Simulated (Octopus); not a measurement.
System: HgF₂, space group Fm-3m (No. 225).

The given structure:
```yaml
crystal:
  lattice:
    - [0.00000, 2.77000, 2.77000]
    - [2.77000, 0.00000, 2.77000]
    - [2.77000, 2.77000, 0.00000]
  atoms:
    - { symbol: Hg, position: [0.00000, 0.00000, 0.00000] }
    - { symbol: F, position: [0.75000, 0.75000, 0.75000] }
    - { symbol: F, position: [0.25000, 0.25000, 0.25000] }
```

Calculation (Octopus 16.4): DFT on a real-space grid with pseudopotentials, no spin polarisation; energies at scaled volumes of the given cell, shape and fractions fixed, counted from the fit's minimum, third-order Birch-Murnaghan fit. Level: PBEsol.

- k mesh: 8×8×8
- occupations: Fermi–Dirac
- smearing width: 0.05 eV
- potentials: pseudodojo_pbesol
- program settings: grid points 30,30,30

Predict the energy against volume. The volume takes the values 13.32, 13.60, 13.89, 14.17, 14.45, 14.74, 15.02 Å³/atom.

A third-order Birch–Murnaghan fit gives V0 = 14.27 Å³/atom, B0 = 87.2 GPa and B′ = 5.0. The energy is 19.57 meV/atom at volume 13.32 Å³/atom and 9.66 meV/atom at 15.02 Å³/atom; the lowest computed point is at volume 14.17 Å³/atom (0.20 meV/atom), in a single well.

| volume (Å³/atom) | energy (meV/atom) |
| --- | --- |
| 13.32 | 19.57 |
| 13.60 | 9.44 |
| 13.89 | 2.78 |
| 14.17 | 0.20 |
| 14.45 | 0.51 |
| 14.74 | 4.15 |
| 15.02 | 9.66 |

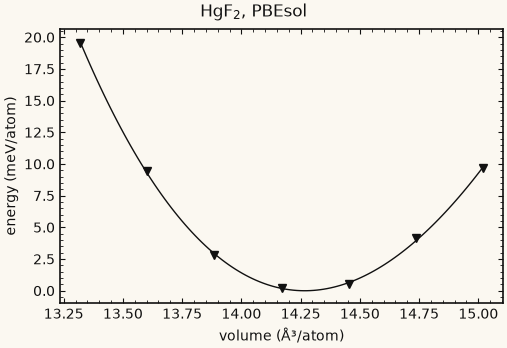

Keep in mind: spin-orbit coupling left out, heavy elements.

Timing: 7 of the runs behind this (PBEsol equation of state; inputs of 3 atoms) needed 7.2 to 53 min of wall time each (median 7.6 min), on one thread of Arm Neoverse V1. The hosts were shared, so the times are rough.
